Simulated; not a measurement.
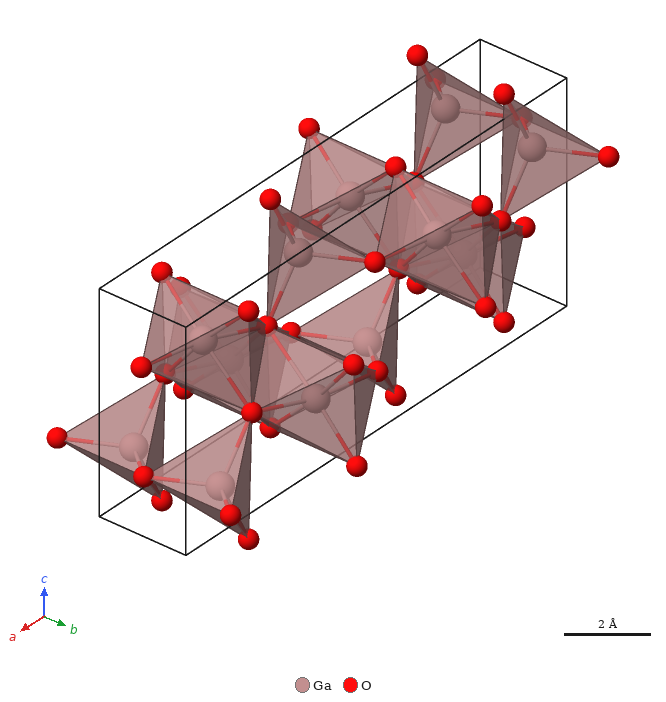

The structure (polyhedral view of the cell 2 times as large as that of the calculation, set on its symmetry axes, seen at an oblique angle; polyhedra are completed across the faces of the cell).

# Run report: Ga2O3, single-point calculation

Ga2O3 (C2/m, 10 atoms in the cell), computed with DFT PBE, scalar-relativistic, plane waves, PAW, no spin polarisation.

The structure derives from a Materials Project entry. Figures and captions count atoms from 1; the log counts them from 0 in places.

Input file
```yaml
crystal:
  lattice:
    - [6.1402367086, -1.5237836756, 0.0]
    - [6.1402367086, 1.5237836756, 0.0]
    - [-1.3841308865, 0.0, 5.6503488592]
  atoms:
    - { symbol: Ga, position: [0.3411617, 0.3411617, 0.68526966] }
    - { symbol: Ga, position: [0.6588383, 0.6588383, 0.31473034] }
    - { symbol: Ga, position: [0.9095256, 0.9095256, 0.205214] }
    - { symbol: Ga, position: [0.0904744, 0.0904744, 0.794786] }
    - { symbol: O, position: [0.50353087, 0.50353087, 0.74333591] }
    - { symbol: O, position: [0.49646913, 0.49646913, 0.25666409] }
    - { symbol: O, position: [0.82662894, 0.82662894, 0.43676984] }
    - { symbol: O, position: [0.17337106, 0.17337106, 0.56323016] }
    - { symbol: O, position: [0.16450498, 0.16450498, 0.10915408] }
    - { symbol: O, position: [0.83549502, 0.83549502, 0.89084592] }
basis:
  ecutwfc: 420
kpoints:
  mp_grid: { grid: [6, 6, 4] }
hamiltonian:
  xc: pbe
scf:
  occupations: { method: gaussian, width: 0.1 }
output:
  forces: true
  stress: true
  eigenvalues: true
```

Hardware: 8 threads of Arm Neoverse V1, 24 GiB of memory available, shared host.

Launch command:
```bash
dft run input.yaml --threads 8 --pin off --max-ram 16384MiB --backend cpu --events-out ev --progress --plain --runs-dir out
```

What the program printed
```
basis.fft_grid_basis auto: the FFT boxes are laid along the combinations [[1, -1, 0], [0, 1, 0], [0, 0, 1]] of the cell's own vectors, 3.048, 6.326 and 5.817 Å long. The dense box has 24×45×40 points. Along the cell's own vectors, as sized, it would have 45×45×40, 1.88 times as many. Of the 4 symmetry operations that the crystal satisfies within crystal.symmetry.tolerance (time reversal apart; of a slab, those that keep its plane) the dense box along the cell's own vectors carries 4, and the one as laid loses 2 of those. basis.fft_grid_basis: typed keeps the cell's own vectors: state it where this run's energies or levels are differenced outside the engine with another run's, or held beside a run that keeps those vectors.
Engine: dft, aarch64-unknown-linux-gnu
Pseudopotentials: kind: paw
Pseudopotential: Ga, paw, valence charge 13, recommended cutoff 420 eV (normal), Ga.paw
Pseudopotential: O, paw, valence charge 6, recommended cutoff 420 eV (normal), O.paw
Functional definition: PBE
  parameter kappa = 0.804
  parameter beta = 0.06672455060314922
  exchange = pbe_x(kappa = kappa, mu = beta*pi^2/3)
  correlation = pbe_c(beta = beta)
Crystal: 10 atoms, lattice volume = 105.734 Å³
Basis set: ecut = 420 eV, 2047 PW (Γ), FFT grids on a1−a2, a2, a3, exchange–correlation on 48×90×80 points (8 copies of the dense FFT grid, shifted against one another)
Bands: 54, of which v1, the nominal top of the filled ones, is band 44 counted from 1 (43 counted from 0)
Symmetry: 4 space group operations
Space group: C2/m (ITA 12), of the structure as read, at distance tolerance 4.7e-5 Å
k-points: 47 of 144
Non-local potential: Ga, projectors of the file, l = 0: 2, l = 1: 2, l = 2: 3, l = 3: 1
Non-local potential: O, projectors of the file, l = 0: 2, l = 1: 2, l = 2: 1
PAW form: soft (Blöchl's): semilocal exchange-correlation on the pseudo side does not see the compensation charge
PAW one-centre angular grid: Ga, 590 points (default); XC on 64 Gauss nodes
PAW one-centre angular grid: O, 110 points (default); XC on 64 Gauss nodes
Initial density: superposition of atomic densities (neutral atoms: chi_scale 0, normalization atom), corrected by the library's trained network
Initial wavefunctions: pseudopotential atomic-orbital guess
Functional: x = pbe(κ = 0.804, μ = 0.2195149727645171), c = pbe(β = 0.06672455060314922)
SCF iter   1: F=—  HF=-18540.038535 eV  |F-HF|=—  |Δ(HF+E_count)|=         —  Δρ=1.11e-3  dr2=4.15e-4  ethr=1.77e-3  ⟨swp⟩=5.8  Hψ=9217  notcnv=0  defer=23
preconditioner: auto → Resta (q_TF=auto, 2.646 Å⁻¹)  ε∞=4.7  [insulator: Δε(μ)=2.312 eV  Ē_g=17.728 eV  σ=0.100 eV  W_gap=1.00  n_scr=34 (ndim 8)  ℏωp=33.9 eV  f_vac=0.015  D(μ)=0.00/eV (n_scr^D=0)  ε∞_Penn≈4.7]
SCF iter   2: F=—  HF=-18540.039563 eV  |F-HF|=—  |Δ(HF+E_count)|=   1.03e-3  Δρ=5.88e-4  dr2=1.32e-4  ethr=4.72e-7  ⟨swp⟩=2.8  Hψ=5260  notcnv=0  defer=36
SCF iter   3: F=—  HF=-18540.040006 eV  |F-HF|=—  |Δ(HF+E_count)|=   4.43e-4  Δρ=2.16e-4  dr2=3.54e-5  ethr=1.50e-7  ⟨swp⟩=2.0  Hψ=4416  notcnv=0  defer=1
automatic band count: iteration 3 solves 52 bands in place of 54: the levels show a gap, and the empty bands left out lie too high to hold charge; the band table lists the bands solved (type scf.n_extra_bands for more)
SCF iter   4: F=—  HF=-18540.040112 eV  |F-HF|=—  |Δ(HF+E_count)|=   1.05e-4  Δρ=6.15e-5  dr2=3.55e-6  ethr=4.02e-8  ⟨swp⟩=2.0  Hψ=4134  notcnv=0  defer=1
SCF iter   5: F=—  HF=-18540.040115 eV  |F-HF|=—  |Δ(HF+E_count)|=   2.70e-6  Δρ=2.75e-5  dr2=7.96e-7  ethr=4.03e-9  ⟨swp⟩=2.0  Hψ=3410  notcnv=0  defer=1
SCF iter   6: F=—  HF=-18540.040115 eV  |F-HF|=—  |Δ(HF+E_count)|=   4.24e-7  Δρ=1.49e-5  dr2=1.76e-7  ethr=9.04e-10  ⟨swp⟩=2.0  Hψ=4386  notcnv=0  defer=1
SCF iter   7: F=-18540.040115 eV  HF=-18540.040115 eV  |F-HF|=7.93e-9  |Δ(HF+E_count)|=   3.28e-8  Δρ=3.86e-6  dr2=1.00e-8  ethr=1.14e-10  ⟨swp⟩=6.7  Hψ=9425  notcnv=0
SCF 1 converged in 7 iterations: F = -18540.040115 eV  dr2 = 1.00e-8
  greatest PAW one-centre occupation: 0.998 electrons in one spin orbital (limit 2), on the Ga atom at site 1 (counted from 0), in its partial waves of l = 2
```

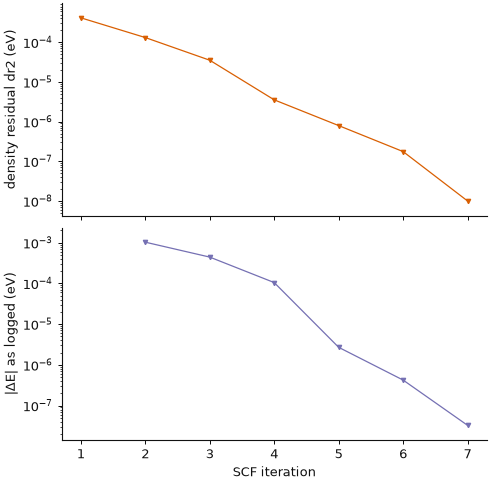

Convergence of the self-consistent field: density residual dr2 and size of the energy change against the SCF iteration. The residual falls at every step.

```
SCF converged after 7 iterations
Free energy (F): -18540.040115 eV
Harris-Foulkes:  -18540.040115 eV  (|F-HF|=7.93e-9)
Internal energy: -18540.040115 eV  (E = F + TS)
E sigma→0 (E₀):  -18540.040115 eV
Fermi energy:    9.211587 eV
--- Per-component energies (eV) ---
  E_band       = -104.065889
  E_kinetic    = 1520.483755
  E_local      = -9133.621469  (includes V_loc(G=0)·N_el)
  E_nonlocal   = 2021.305304
  E_hartree    = 4100.831430
  E_xc         = -712.651449
  E_vxc        = -790.451083  (∫ρ·V_xc dr)
  E_paw        = -8942.494920  (= ΣΔE_a)
  E_vpaw       = -1923.461540  (= ΣTr[D̂ρ^β])
  E_aug_tail   = 0.014347  (compensation charges beyond the density's cutoff)
  E_ewald      = -7393.907113
  E_smearing   = -0.000000  (= −TS)
  E_closure    = -0.000000  (closes the sum)
  Σ components = -18540.040115   (vs F -18540.040115, Δ=0.00e0)
--- Forces (eV/Å), atoms counted from 1 ---
  atom   1  Ga     0.02825262    -0.00000000     0.04805170
  atom   2  Ga    -0.02825262     0.00000000    -0.04805170
  atom   3  Ga     0.02058808    -0.00000000    -0.01977872
  atom   4  Ga    -0.02058808     0.00000000     0.01977872
  atom   5  O     -0.00444888    -0.00000000    -0.02235576
  atom   6  O      0.00444888     0.00000000     0.02235576
  atom   7  O      0.01187640    -0.00000000     0.01612995
  atom   8  O     -0.01187640     0.00000000    -0.01612995
  atom   9  O      0.15170127    -0.00000000     0.01430713
  atom  10  O     -0.15170127     0.00000000    -0.01430713
  max |Σ_I F_I| component: 2.78e-17 eV/Å
--- Stress (GPa, compression-positive) ---
        6.644929       0.000000       0.120243
        0.000000       6.993936      -0.000000
        0.120240      -0.000000       6.588074
  P = ⅓ Tr σ = 6.7423 GPa (67.423 kbar)
--- Band table (eV; the first three rows and the last of 47) ---
  k-point 0: bands = ["-10.8062", "-9.6458", "-9.6335", "-9.5342", "-9.0629", "-9.0476", "-4.9003", "-4.8631", "-4.8580", "-4.8087", "-4.6921", "-4.6873", "-4.6757", "-4.6699", "-4.6154", "-4.4893", "-4.4859", "-4.4793", "-4.4469", "-4.4396", "-4.4179", "-4.4117", "-4.3627", "-4.2699", "-4.1201", "-4.0728", "1.0832", "2.1503", "3.3077", "3.9166", "4.5706", "5.4349", "5.5053", "5.8541", "6.0815", "6.1991", "6.4275", "6.4722", "7.1126", "7.3712", "7.3736", "7.5772", "7.7739", "8.0419", "10.3674", "13.6835", "14.7260", "14.7621", "15.8062", "16.7347", "17.3708", "17.4962"]
  k-point 1: bands = ["-10.7018", "-9.8436", "-9.6381", "-9.4520", "-9.1259", "-9.0052", "-4.8836", "-4.8651", "-4.8596", "-4.8054", "-4.7762", "-4.7090", "-4.6711", "-4.6478", "-4.6074", "-4.5067", "-4.4999", "-4.4854", "-4.4849", "-4.4305", "-4.4159", "-4.3903", "-4.3609", "-4.2340", "-4.2238", "-3.8910", "1.3537", "2.4231", "3.0148", "3.9373", "4.7115", "5.4358", "5.6501", "5.7345", "6.0524", "6.0628", "6.2300", "6.4686", "6.8500", "7.1728", "7.3899", "7.4913", "7.6002", "7.7977", "11.3060", "13.8470", "14.4826", "14.9555", "15.6433", "16.5467", "17.3424", "17.8213"]
  k-point 2: bands = ["-10.5412", "-10.0637", "-9.6449", "-9.3929", "-9.1505", "-9.0093", "-4.8663", "-4.8617", "-4.8529", "-4.8402", "-4.7833", "-4.7733", "-4.6505", "-4.6167", "-4.6115", "-4.5312", "-4.5295", "-4.4983", "-4.4626", "-4.4558", "-4.4142", "-4.3595", "-4.3564", "-4.2784", "-4.1986", "-3.7916", "1.9672", "2.1922", "3.0524", "3.8040", "4.8427", "5.3724", "5.5390", "5.8303", "6.0447", "6.0576", "6.1616", "6.4933", "6.5449", "6.6535", "7.4045", "7.4194", "7.5571", "7.7617", "12.7350", "12.8824", "14.7037", "15.2069", "15.7902", "15.8612", "17.8818", "17.9425"]
  k-point 46: bands = ["-10.4118", "-9.9849", "-9.8134", "-9.4817", "-9.2187", "-8.9402", "-4.8816", "-4.8712", "-4.8697", "-4.8529", "-4.8020", "-4.7999", "-4.6765", "-4.6432", "-4.6183", "-4.6140", "-4.5312", "-4.5281", "-4.4806", "-4.4766", "-4.4123", "-4.3995", "-4.3577", "-4.3229", "-3.8218", "-3.6462", "2.3845", "2.6548", "2.8603", "3.4069", "4.4521", "4.9260", "5.1509", "5.3965", "5.6815", "5.9149", "6.2627", "6.8233", "7.1644", "7.3426", "7.4160", "7.4435", "7.4614", "8.0553", "13.1533", "13.2979", "14.2029", "14.5223", "15.0398", "15.6735", "17.7767", "18.2171"]
```

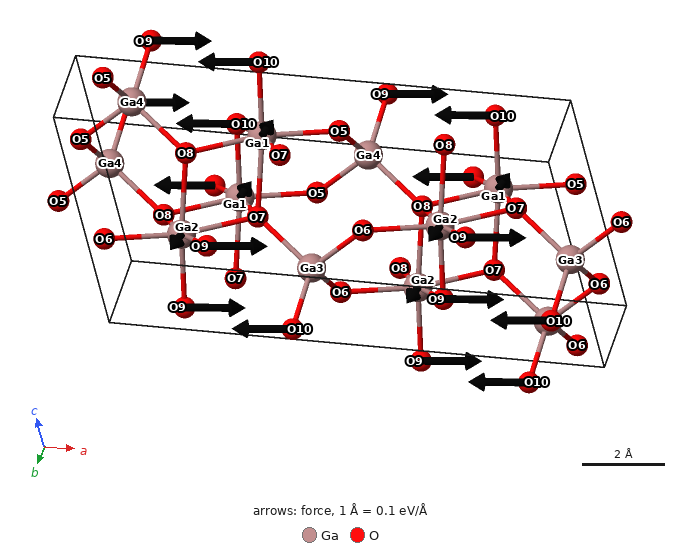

Forces on the atoms as black arrows (ball-and-stick view of the cell 2 times as large as that of the calculation, set on its symmetry axes, seen at an oblique angle; bonded neighbours outside the cell are drawn too; atoms are numbered from 1 in the order of the input). The largest act on O9, O10 (0.15 eV/Å); Ga1, Ga2 (0.06 eV/Å). The geometry is not a stationary point of this energy.

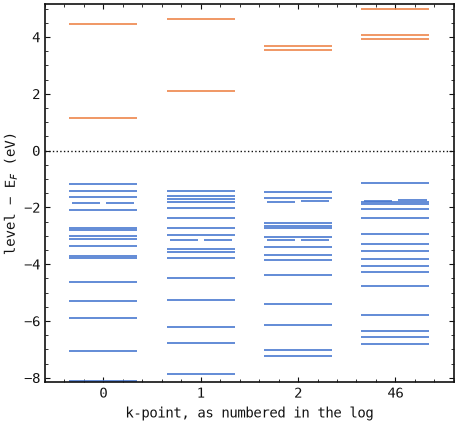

Kohn–Sham levels near the Fermi level (dotted) at the few k-points that the log prints; levels within 0.02 eV of each other stand side by side. Among these points the highest filled and lowest empty levels are 2.31 eV apart, which is the gap on the mesh.

Key numbers

- outcome: converged
- space group (tolerance 0.01 Å): C2/m (12)
- electrons treated: 88
- free energy: −18540.0401 eV
- Fermi energy: 9.212 eV
- gap on the k-point mesh: 2.31 eV
- pressure: 6.74 GPa
- largest force (length of the vector): 0.152 eV/Å
- wall time: 2.3 s (CPU time 17 s)
- peak memory: 0.67 GiB

The cell is under a pressure of 6.7 GPa at this level, so it is not at its equilibrium volume.
